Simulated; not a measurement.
**Single-point calculation, with input and output: C₂H₅NSi**

System: C₂H₅NSi.
Method: RKS PBE0-D4/def2-TZVPP.

The geometry comes from this level: PBE0-D4/def2-TZVP.

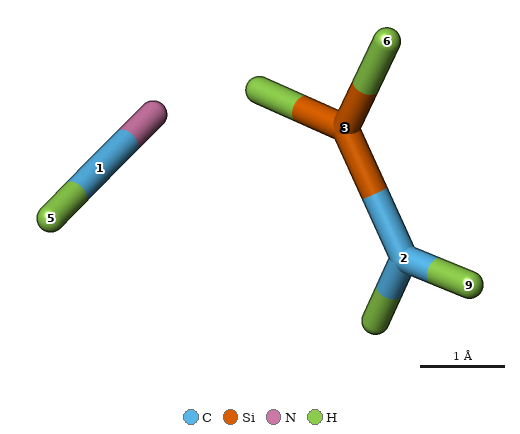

**Figure 1.** The structure (stick view, seen at a tilt; atoms are numbered from 1 in the order of the input).

**Results in brief**

```csv
quantity,value
outcome,converged
total energy,−11514.1931 eV
mean-field energy,−11514.0668 eV
dispersion energy,−0.1263 eV
SCF solution under orbital rotations,stable
HOMO,−5.99 eV
LUMO,−0.70 eV
hardware,"2 threads of Arm Neoverse V1, 23 GiB of memory available, shared host"
wall time,2.9 s (CPU time 5.5 s)
peak memory,0.36 GiB
```

**Input**
```yaml
crystal:
  periodic: [false, false, false]
  atoms:
    - {symbol: C, position_ang: [0.118715, 0.757268, -2.666373]}
    - {symbol: C, position_ang: [-0.752582, -0.982781, 1.486900]}
    - {symbol: Si, position_ang: [0.493763, 0.120014, 1.143430]}
    - {symbol: N, position_ang: [0.630757, 0.925481, -1.656342]}
    - {symbol: H, position_ang: [-0.365193, 0.594507, -3.605607]}
    - {symbol: H, position_ang: [0.323377, 1.577910, 1.305004]}
    - {symbol: H, position_ang: [1.870398, -0.316646, 0.835529]}
    - {symbol: H, position_ang: [-0.612881, -2.054424, 1.404358]}
    - {symbol: H, position_ang: [-1.752748, -0.658488, 1.750052]}
basis:
  gaussian: {orbitals: def2-TZVPP}
hamiltonian: {xc: pbe0, dispersion: d4}
output: {orbitals: {seedname: orbitals}}
```

Launch command:
```bash
dft run in.yaml --threads 2 --pin off --events-out ev --progress --plain --max-ram 4352MiB
```

**The program's output**
```
Functional definition: PBE0
  name "PBE0"
  cite "Adamo & Barone, J. Chem. Phys. 110, 6158 (1999) doi:10.1063/1.478522"
  cite "Perdew, Burke & Ernzerhof, Phys. Rev. Lett. 77, 3865 (1996) doi:10.1103/PhysRevLett.77.3865"
  parent pbe
  parameter a = 0.25
  parameter kappa = 0.804
  parameter beta = 0.06672455060314922
  exchange = (1 - a)*pbe_x(kappa = kappa, mu = beta*pi^2/3) + a*exact_x
  correlation = pbe_c(beta = beta)
1101 factors; their error is unknown
mean field evaluation 1: about -11502.9494 eV, gradient 6.9e1 eV
mean field evaluation 2: about -11483.5007 eV, gradient 9.9e1 eV
mean field evaluation 4: about -11513.8318 eV, gradient 1.0e1 eV
mean field evaluation 8: about -11514.0437 eV, gradient 1.8e-1 eV
mean field evaluation 16: about -11514.0668 eV, gradient 7.1e-5 eV
mean field -11514.06679044 eV, -423.1341500337 hartree, gradient 7.1e-5 eV, S^2 0.000000; 0 other end points of the search recorded, 0 dependent functions left out
reference -11514.06682444 eV, -423.1341512835 hartree; 19, 19 occupied and 186, 186 virtual orbitals, 1101 factors
Total energy: -11514.19313042 eV, -423.1387929424 hartree
```

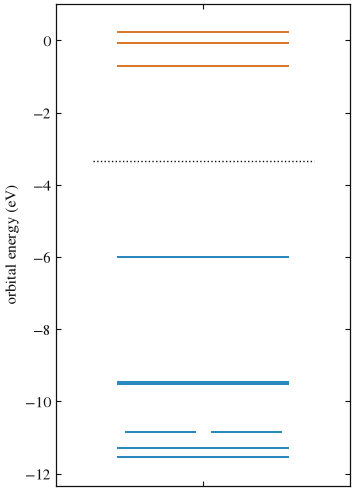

**Figure 2.** Orbital energies near the frontier; the dotted line parts filled from empty levels, and levels within 0.02 eV of each other stand side by side. Highest filled −5.99 eV, lowest empty −0.70 eV, 5.29 eV apart.
